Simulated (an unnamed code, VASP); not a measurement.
# Te2Mo: VASP beside the unnamed code, part 3 of 4

Aim: how closely do two programs agree when they are given the same cell, functional and k mesh? The cell is taken from a series of VASP runs on this material, whose earlier steps may have relaxed, scaled or displaced it; both programs get it as it stands. Valence electrons are named where the data sets of a main pair hold unlike numbers.

VASP 6.6.1 and the unnamed code.

So far. Step 4 (Differences): The forces differ by 174 meV/Å r.m.s., which is 161.3 % of the r.m.s. force of 0.108 eV/Å (both taken over all components). Among the levels compared at these points, filled levels agree within 235 meV and empty ones within 203 meV.

### 5. VASP: band structure, r2SCAN, DFT+U

Level of this step: r2SCAN, DFT+U (Mo d 2.2 eV), no spin polarisation; plane waves and PAW (Te, Mo_sv) (VASP).

Levels along a path test the potential and the projectors away from the mesh points.

Contents of INCAR:

```
SYSTEM = Te2Mo
PREC = Accurate
ENCUT = 350
EDIFF = 1E-06
NELM = 100
ISMEAR = 0
SIGMA = 0.03
LREAL = .FALSE.
ALGO = Normal
METAGGA = R2SCAN
LASPH = .TRUE.
NBANDS = 42
LDAU = .TRUE.
LDAUTYPE = 2
LDAUL = -1 2
LDAUU = 0 2.2
LDAUJ = 0 0
LDAUPRINT = 1
LMAXMIX = 4
LORBIT = 11
LWAVE = .FALSE.
LCHARG = .FALSE.
KPAR = 8
```

Contents of POSCAR:

```
Te2Mo
1.0
    3.5182000000      0.0000000000      0.0000000000
   -1.7591000000      3.0468505756      0.0000000000
    0.0000000000      0.0000000000     13.9736000000
Te Mo
4 2
Direct
    0.6666666667      0.3333333333      0.3777982746
    0.3333333333      0.6666666667      0.8777982746
    0.6666666667      0.3333333333      0.1222017254
    0.3333333333      0.6666666667      0.6222017254
    0.6666666667      0.3333333333      0.7500000000
    0.3333333333      0.6666666667      0.2500000000
```

Contents of KPOINTS:

```
Automatic mesh
0
Gamma
8 8 2
0 0 0
```

Contents of KPOINTS_OPT:

```
Line mode
8
Line-mode
Reciprocal
  0.00000000   0.00000000   0.00000000 GAMMA
  0.50000000   0.00000000   0.00000000 M

  0.50000000   0.00000000   0.00000000 M
  0.33333333   0.33333333   0.00000000 K

  0.33333333   0.33333333   0.00000000 K
  0.00000000   0.00000000   0.00000000 GAMMA

  0.00000000   0.00000000   0.00000000 GAMMA
  0.00000000   0.00000000   0.50000000 A

  0.00000000   0.00000000   0.50000000 A
  0.50000000   0.00000000   0.50000000 L

  0.50000000   0.00000000   0.50000000 L
  0.33333333   0.33333333   0.50000000 H

  0.33333333   0.33333333   0.50000000 H
  0.00000000   0.00000000   0.50000000 A

  0.50000000   0.00000000   0.50000000 L
  0.50000000   0.00000000   0.00000000 M

  0.33333333   0.33333333   0.00000000 K
  0.33333333   0.33333333   0.50000000 H
```

Potentials, in the order of the species: Te and Mo_sv (PBE family, release 64).

Run with:

```bash
$ mpirun -np 8 vasp_std
```

Numbers of over 12 decimals in the logs are rounded to 6 here.

The log of the run:

```text
[banner, memory and clock lines left out]
running    8 mpi-ranks, on    1 nodes
[...]
[... a notice as in an earlier step ...]

|                                                                             |
|               ----> ADVICE to this user running VASP <----                  |
|                                                                             |
|     You enforced a specific xc type in the INCAR file but a different       |
|     [... a line on the potential file left out ...]
|     I HOPE YOU KNOW WHAT YOU ARE DOING!                                     |
|                                                                             |

 LDA part: xc-table for (None), standard interpolation
 POSCAR, INCAR and KPOINTS ok, starting setup
[...]
entering main loop
       N       E                     dE             d eps       ncg     rms          rms(c)
DAV:   1     0.180037961094E+03    0.18004E+03   -0.22759E+04  1976   0.842E+02
DAV:   2    -0.150933009582E+03   -0.33097E+03   -0.31619E+03  2016   0.248E+02
[...]
1 F= -.15030059E+03 E0= -.15030059E+03  d E =-.322244E-20
 Start KPOINTS_OPT (optional k-point list driver)
k-point batch [1-20\72]
       N       E                     dE             ncg
DAV:   1    -0.191998206255E+04   -0.24835E+05     2000
DAV:   2    -0.851039727261E+04   -0.65904E+04     2028
DAV:   3    -0.881544992799E+04   -0.30505E+03     2002
DAV:   4    -0.882047463825E+04   -0.50247E+01     1942
DAV:   5    -0.882060488724E+04   -0.13025E+00     2032
DAV:   6    -0.882060822036E+04   -0.33331E-02     1980
DAV:   7    -0.882060836879E+04   -0.14843E-03     2040
DAV:   8    -0.882060837584E+04   -0.70476E-05     1516
DAV:   9    -0.882060837619E+04   -0.35234E-06     1260
[...]
k-point batch [61-72\72]
       N       E                     dE             ncg
DAV:   1     0.536431864866E+04   -0.19810E+05     1200
DAV:   2     0.154176026659E+04   -0.38226E+04     1182
DAV:   3     0.136154932077E+04   -0.18021E+03     1176
DAV:   4     0.135871150083E+04   -0.28378E+01     1152
DAV:   5     0.135864666255E+04   -0.64838E-01     1128
DAV:   6     0.135864433492E+04   -0.23276E-02     1132
DAV:   7     0.135864422999E+04   -0.10493E-03     1150
DAV:   8     0.135864422502E+04   -0.49686E-05      930
DAV:   9     0.135864422479E+04   -0.23329E-06      640
```

OUTCAR, selected parts (step 5):

```text
  Total        3.3671515      3.3671515      4.0458455      0.0000000      0.0000000     -0.0000000
  in kB       36.0158159     36.0158159     43.2752803      0.0000000      0.0000000     -0.0000000
  external PRESSURE =      38.4356373 kB  Pullay stress =       0.0000000 kB

 POSITION                                       TOTAL-FORCE (eV/Angst)
 -----------------------------------------------------------------------------------
      1.75910      1.01562      5.27920         0.000000      0.000000      0.327685
     -0.00000      2.03123     12.26600         0.000000     -0.000000      0.327685
      1.75910      1.01562      1.70760         0.000000      0.000000     -0.327685
     -0.00000      2.03123      8.69440         0.000000     -0.000000     -0.327685
      1.75910      1.01562     10.48020        -0.000000     -0.000000     -0.000000
     -0.00000      2.03123      3.49340         0.000000      0.000000     -0.000000
 -----------------------------------------------------------------------------------
    total drift:                               -0.000000      0.000000     -0.000000

  FREE ENERGIE OF THE ION-ELECTRON SYSTEM (eV)
  ---------------------------------------------------
  free  energy   TOTEN  =      -150.3005851847 eV

  energy  without entropy=     -150.3005851847  energy(sigma->0) =     -150.30058518

[... 2 parts as in an earlier step ...]

[... 1 further part left out ...]
[key lines of the parts left out:]
E-fermi :   8.3405
```

The PAW data sets were made with PBE, which is usual practice but a small mismatch for other functionals.

### 6. The unnamed code: band structure, r2SCAN, DFT+U

The same cell, functional, mesh and smearing now go to the unnamed code, which takes its cutoff from its data sets.

The cell is taken from a series of VASP runs on this material, whose earlier steps may have relaxed, scaled or displaced it; both programs get it as it stands.

Contents of input.yaml:

```yaml
crystal:
  lattice:
    - [3.5182, 0.0, 0.0]
    - [-1.7591, 3.0468505756, 0.0]
    - [0.0, 0.0, 13.9736]
  atoms:
    - { symbol: Te, position: [0.6666666667, 0.3333333333, 0.3777982746] }
    - { symbol: Te, position: [0.3333333333, 0.6666666667, 0.8777982746] }
    - { symbol: Te, position: [0.6666666667, 0.3333333333, 0.1222017254] }
    - { symbol: Te, position: [0.3333333333, 0.6666666667, 0.6222017254] }
    - { symbol: Mo, position: [0.6666666667, 0.3333333333, 0.75] }
    - { symbol: Mo, position: [0.3333333333, 0.6666666667, 0.25] }
hamiltonian:
  xc: r2scan
  pseudopotentials: { kind: paw }
  hubbard: { sites: [{ species: Mo, l: d, u_eff: 2.2 }] }
kpoints:
  mp_grid: { grid: [8, 8, 2] }
  band_path:
    path:
      - [0.0, 0.0, 0.0]
      - [0.14286, 0.0, 0.0]
      - [0.28571, 0.0, 0.0]
      - [0.5, 0.0, 0.0]
      - [0.47619, 0.04762, 0.0]
      - [0.40476, 0.19048, 0.0]
      - [0.35714, 0.28571, 0.0]
      - [0.28571, 0.28571, 0.0]
      - [0.19048, 0.19048, 0.0]
      - [0.04762, 0.04762, 0.0]
      - [0.0, 0.0, 0.0]
      - [0.0, 0.0, 0.14286]
      - [0.0, 0.0, 0.35714]
      - [0.0, 0.0, 0.5]
      - [0.14286, 0.0, 0.5]
      - [0.28571, 0.0, 0.5]
      - [0.5, 0.0, 0.5]
      - [0.47619, 0.04762, 0.5]
      - [0.40476, 0.19048, 0.5]
      - [0.35714, 0.28571, 0.5]
      - [0.33333, 0.33333, 0.5]
      - [0.19048, 0.19048, 0.5]
      - [0.09524, 0.09524, 0.5]
      - [0.5, 0.0, 0.5]
      - [0.5, 0.0, 0.35714]
      - [0.5, 0.0, 0.14286]
      - [0.5, 0.0, 0.0]
      - [0.33333, 0.33333, 0.14286]
      - [0.33333, 0.33333, 0.28571]
      - [0.33333, 0.33333, 0.5]
    npoints: 1
scf:
  occupations: { method: gaussian, width: 0.03 }
  n_extra_bands: 9
output:
  forces: true
  stress: true
  eigenvalues: true
```

Run with:

```bash
$ dft run input.yaml --threads 4 --pin off --max-ram 9216MiB --backend cpu --events-out ev --progress --plain --runs-dir out
```

The log of the run:

```text
[...]
Crystal: 6 atoms, lattice volume = 149.789 Å³
Basis set: ecut = 500 eV, 3795 PW (Γ), exchange–correlation on 108×108×432 points (64 copies of the dense FFT grid, shifted against one another)
Bands: 55, of which v1, the nominal top of the filled ones, is band 46 counted from 1 (45 counted from 0)
Symmetry: 24 space group operations
[...]
k-points: 20 of 128
[...]
k-point 1: bands = [... 42 lower, 11.2030, 11.2030, 12.2297, 12.2297, 15.4484, 15.4484, 15.4484, 15.4484, ... 5 higher]
  k-point 2: bands = [... 42 lower, 11.1534, 11.2751, 12.0692, 12.1784, 14.8059, 14.8770, 14.8941, 14.9367, ... 5 higher]
  k-point 19: bands = [... 42 lower, 10.2950, 10.2950, 12.0274, 12.0274, 13.4530, 13.4530, 14.2766, 14.2766, ... 5 higher]
Occupation matrices written to <dir>
[key lines of the parts left out:]
SCF converged after 9 iterations
Free energy (F): -37910.782515 eV
Fermi energy:    12.800667 eV
P = ⅓ Tr σ = 2.9915 GPa (29.915 kbar)
```

It took 8.6 s on 4 threads of Arm Neoverse V2, shared host; peak memory 1 GiB; 33 s of CPU time.

### 7. Differences

What differs besides the data sets and the points named for the pairs above, as far as they apply: VASP keeps PBE cores, the unnamed code makes them for the functional; the data sets hold 92 valence electrons in the unnamed code (on its default PAW (the set named soft_2) files) and 52 in VASP; the cutoff is 500 eV in the unnamed code and 350 eV in VASP. Total energies have different zeros and are not compared.

Compared:

```csv
quantity,unnamed code,VASP,difference
pressure (GPa),2.99,3.84,-0.85
gap over the path points (eV),0.876,0.826,+0.050
```

Forces (eV/Å; atoms numbered as in POSCAR):

```
atom       unnamed x, y, z          VASP x, y, z
 Te1   0.000, 0.000, 0.141   0.000, 0.000, 0.328
 Te2   0.000, 0.000, 0.141   0.000, 0.000, 0.328
 Te3  0.000, 0.000, -0.141  0.000, 0.000, -0.328
 Te4  0.000, 0.000, -0.141  0.000, 0.000, -0.328
 Mo5   0.000, 0.000, 0.000   0.000, 0.000, 0.000
 Mo6   0.000, 0.000, 0.000   0.000, 0.000, 0.000
```

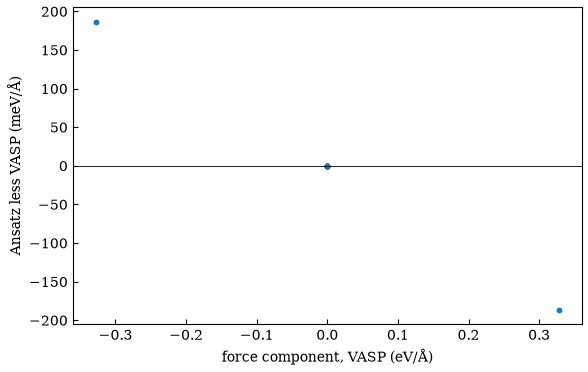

Difference of the force components against their size.

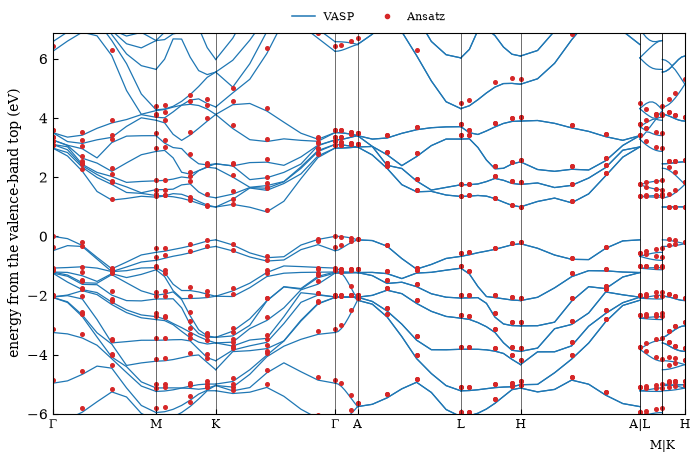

Bands from VASP (lines) and levels from the unnamed code (dots). Dots without a line are higher empty bands that the VASP plot leaves out.

Levels at points of the path, from each program's valence-band top (eV; 4 filled, then empty):

```csv
k (reciprocal lattice),unnamed code,VASP
0.000 0.000 0.000,-1.10 -1.09 -0.36 0.00 3.09 3.09 3.21,-1.21 -1.07 -0.49 0.00 2.98 2.98 3.10
0.143 0.000 0.000,-1.21 -1.04 -0.34 -0.19 2.28 2.44 2.46,-1.33 -1.03 -0.34 -0.31 2.20 2.33 2.39
0.286 0.000 0.000,-1.21 -1.11 -1.09 -1.08 1.26 1.82 1.88,-1.26 -1.19 -1.19 -1.10 1.23 1.75 1.84
0.500 0.000 0.000,-1.04 -1.01 -0.68 -0.41 1.35 1.42 1.58,-1.13 -1.06 -0.81 -0.54 1.32 1.38 1.58
0.476 0.048 0.000,-1.25 -1.15 -0.63 -0.39 1.39 1.40 1.58,-1.36 -1.22 -0.74 -0.50 1.36 1.37 1.58
0.405 0.190 0.000,-2.01 -1.72 -0.49 -0.27 1.22 1.32 1.86,-2.10 -1.83 -0.56 -0.32 1.21 1.32 1.77
0.357 0.286 0.000,-1.98 -1.85 -0.33 -0.11 1.02 1.06 1.44,-2.07 -1.95 -0.38 -0.16 1.02 1.06 1.35
0.286 0.286 0.000,-1.94 -1.73 -0.45 -0.24 1.09 1.26 1.52,-2.03 -1.84 -0.49 -0.29 1.08 1.25 1.43
0.190 0.190 0.000,-1.23 -1.12 -0.80 -0.67 0.88 1.62 1.66,-1.36 -1.22 -0.83 -0.72 0.83 1.55 1.62
0.048 0.048 0.000,-1.10 -1.06 -0.15 -0.10 2.77 2.83 2.95,-1.21 -1.05 -0.28 -0.10 2.66 2.72 2.86
```

The forces differ by 88 meV/Å r.m.s., which is 57.0 % of the r.m.s. force of 0.154 eV/Å (both taken over all components). Among the levels compared at these points, filled levels agree within 131 meV and empty ones within 110 meV.

### 8. VASP: band structure, r2SCAN, spin-orbit coupling

Levels along a path test the potential and the projectors away from the mesh points.

INCAR: that of step 5 with these lines changed.

```diff
@@ -11,9 +11,7 @@
 LASPH = .TRUE.
-NBANDS = 42
-LDAU = .TRUE.
-LDAUTYPE = 2
-LDAUL = -1 2
-LDAUU = 0 2.2
-LDAUJ = 0 0
-LDAUPRINT = 1
+LNONCOLLINEAR = .TRUE.
+MAGMOM = 0 0 0 0 0 0 0 0 0 0 0 0 0 0 0 0 0 0
+NBANDS = 64
+GGA_COMPAT = .FALSE.
+LSORBIT = .TRUE.
 LMAXMIX = 4
```

POSCAR is that of step 5.

KPOINTS is that of step 5.

KPOINTS_OPT is that of step 5.

Run with:

```bash
$ mpirun -np 8 vasp_ncl
```

The log of the run:

```text
[banner, memory and clock lines left out]
running    8 mpi-ranks, on    1 nodes
[...]
[... a notice as in an earlier step ...]

 [... a notice as in an earlier step ...]

 LDA part: xc-table for (None), standard interpolation
 POSCAR, INCAR and KPOINTS ok, starting setup
[...]
entering main loop
       N       E                     dE             d eps       ncg     rms          rms(c)
DAV:   1     0.209767579619E+03    0.20977E+03   -0.22991E+04  3168   0.110E+03
DAV:   2    -0.147843692467E+03   -0.35761E+03   -0.34617E+03  3200   0.302E+02
DAV:   3    -0.171106243200E+03   -0.23263E+02   -0.22770E+02  3024   0.659E+01
DAV:   4    -0.171940241101E+03   -0.83400E+00   -0.82767E+00  3384   0.114E+01
[...]
DAV:  15    -0.156149329964E+03    0.57609E-07   -0.12571E-05  2848   0.153E-02    0.313E-02
DAV:  16    -0.156149333788E+03   -0.38239E-05   -0.24708E-06  2408   0.935E-03    0.141E-02
DAV:  17    -0.156149334571E+03   -0.78354E-06   -0.94194E-08  1592   0.219E-03
   1 F= -.15614933E+03 E0= -.15614933E+03  d E =-.287247E-32  mag=     0.0000     0.0000    -0.0000
 Start KPOINTS_OPT (optional k-point list driver)
k-point batch [1-20\72]
       N       E                     dE             ncg
DAV:   1    -0.111729841132E+04   -0.23821E+05     3208
DAV:   2    -0.831096918964E+04   -0.71937E+04     3248
DAV:   3    -0.877155074468E+04   -0.46058E+03     3048
DAV:   4    -0.878761065742E+04   -0.16060E+02     3216
DAV:   5    -0.878808714024E+04   -0.47648E+00     3216
DAV:   6    -0.878809995913E+04   -0.12819E-01     3400
DAV:   7    -0.878810014139E+04   -0.18226E-03     3104
DAV:   8    -0.878810014878E+04   -0.73853E-05     2600
DAV:   9    -0.878810014915E+04   -0.37661E-06     2048
[...]
k-point batch [61-72\72]
       N       E                     dE             ncg
DAV:   1     0.561011359328E+04   -0.19537E+05     1960
DAV:   2     0.158667028558E+04   -0.40234E+04     1872
DAV:   3     0.134570615338E+04   -0.24096E+03     1880
DAV:   4     0.133875586592E+04   -0.69503E+01     1904
DAV:   5     0.133855975860E+04   -0.19611E+00     1912
DAV:   6     0.133855370023E+04   -0.60584E-02     1936
DAV:   7     0.133855353764E+04   -0.16259E-03     1848
DAV:   8     0.133855353110E+04   -0.65402E-05     1488
DAV:   9     0.133855353078E+04   -0.32085E-06     1184
```

OUTCAR, selected parts (step 8):

```text
  Total        2.8199794      2.8199794      3.2576801      0.0000000      0.0000000      0.0000000
  in kB       30.1631384     30.1631384     34.8448846      0.0000000      0.0000000      0.0000000
  external PRESSURE =      31.7237205 kB  Pullay stress =       0.0000000 kB

 POSITION                                       TOTAL-FORCE (eV/Angst)
 -----------------------------------------------------------------------------------
      1.75910      1.01562      5.27920         0.000000      0.000000      0.225834
     -0.00000      2.03123     12.26600        -0.000000     -0.000000      0.225834
      1.75910      1.01562      1.70760        -0.000000      0.000000     -0.225834
     -0.00000      2.03123      8.69440        -0.000000     -0.000000     -0.225834
      1.75910      1.01562     10.48020        -0.000000     -0.000000      0.000000
     -0.00000      2.03123      3.49340         0.000000     -0.000000      0.000000
 -----------------------------------------------------------------------------------
    total drift:                               -0.000000      0.000000     -0.000000

  FREE ENERGIE OF THE ION-ELECTRON SYSTEM (eV)
  ---------------------------------------------------
  free  energy   TOTEN  =      -156.1493345714 eV

  energy  without entropy=     -156.1493345714  energy(sigma->0) =     -156.14933457

 magnetization (x)
# of ion       s       p       d       tot
------------------------------------------
    1        0.000  -0.000  -0.000  -0.000
    2       -0.000   0.000   0.000   0.000
    3       -0.000   0.000   0.000   0.000
    4        0.000  -0.000  -0.000  -0.000
    5       -0.000  -0.000   0.000   0.000
    6        0.000  -0.000  -0.000  -0.000
--------------------------------------------------
tot         -0.000  -0.000   0.000  -0.000

 magnetization (y)
# of ion       s       p       d       tot
------------------------------------------
    1        0.000   0.000   0.000   0.000
    2        0.000   0.000   0.000   0.000
    3       -0.000  -0.000   0.000  -0.000
    4        0.000   0.000   0.000   0.000
    5        0.000  -0.000  -0.000  -0.000
    6       -0.000   0.000  -0.000  -0.000
--------------------------------------------------
tot         -0.000   0.000   0.000   0.000

 magnetization (z)
# of ion       s       p       d       tot
------------------------------------------
    1        0.000   0.000   0.000   0.000
    2        0.000   0.000   0.000   0.000
    3        0.000   0.000   0.000   0.000
    4        0.000   0.000   0.000   0.000
    5        0.000   0.000   0.000   0.000
    6        0.000   0.000   0.000   0.000
--------------------------------------------------
tot          0.000   0.000   0.000   0.000

[... 1 part as in an earlier step ...]

[... 2 further parts left out ...]
[key lines of the parts left out:]
E-fermi :   8.3589
```

The run ends at a pressure of 3.17 GPa, with forces up to 0.23 eV/Å.

### 9. The unnamed code: band structure, r2SCAN, spin-orbit coupling

The same cell, functional, mesh and smearing now go to the unnamed code, which takes its cutoff from its data sets.

The cell is taken from a series of VASP runs on this material, whose earlier steps may have relaxed, scaled or displaced it; both programs get it as it stands.

input.yaml: that of step 6 with these lines changed.

```diff
@@ -14,4 +14,6 @@
   xc: r2scan
-  pseudopotentials: { kind: paw }
-  hubbard: { sites: [{ species: Mo, l: d, u_eff: 2.2 }] }
+  pseudopotentials: { kind: paw_fr }
+magnetization:
+  noncollinear: true
+  spin_orbit: true
 kpoints:
@@ -53,3 +55,3 @@
   occupations: { method: gaussian, width: 0.03 }
-  n_extra_bands: 9
+  n_extra_bands: 18
 output:
```

Run with:

```bash
$ dft run input.yaml --threads 4 --pin off --max-ram 9216MiB --backend cpu --events-out ev --progress --plain --runs-dir out
```

The log of the run:

```text
[...]
non-collinear run that drives no moment, with spin-orbit: no starting moment large enough to seed its density (crystal.atoms[].spin), no starting occupations that ask for one, no magnetisation constraint and no magnetic field, so the semilocal B_xc is pinned to zero
Crystal: 6 atoms, lattice volume = 149.789 Å³
[...]
k-point 1: bands = [... 88 lower, 12.3045, 12.3045, 12.3045, 12.3045, 15.1343, 15.1343, 15.1343, 15.1343, ... 14 higher]
  k-point 2: bands = [... 88 lower, 12.1496, 12.1496, 12.1862, 12.1862, 14.7346, 14.7346, 14.7895, 14.7895, ... 14 higher]
  k-point 19: bands = [... 88 lower, 11.9849, 11.9849, 12.1828, 12.1828, 13.5286, 13.5286, 13.5507, 13.5507, ... 14 higher]
[key lines of the parts left out:]
SCF converged after 9 iterations
Magnetization: |M| = 0.0000 μB,  M = (+0.0000, +0.0000, +0.0000) μB
Free energy (F): -37859.165486 eV
Fermi energy:    12.879757 eV
P = ⅓ Tr σ = 3.3196 GPa (33.196 kbar)
```

It took 89 s on 4 threads; peak memory 2 GiB; 5.9 min of CPU time.

(Part 3 of 4 ends here.)

[Lines on the potential files, build, host, timing and source positions are cut from VASP's logs without a mark.]

[Logs are printed without paths, hosts, clocks, repeated set-up lines and the standing remarks that a program may print on its own settings, such as how far it seeks lower states.]

[Hosts, paths, dates, database ids (printed as entryN), source tags and the programs' standing remarks are cut or masked in the printed files.]
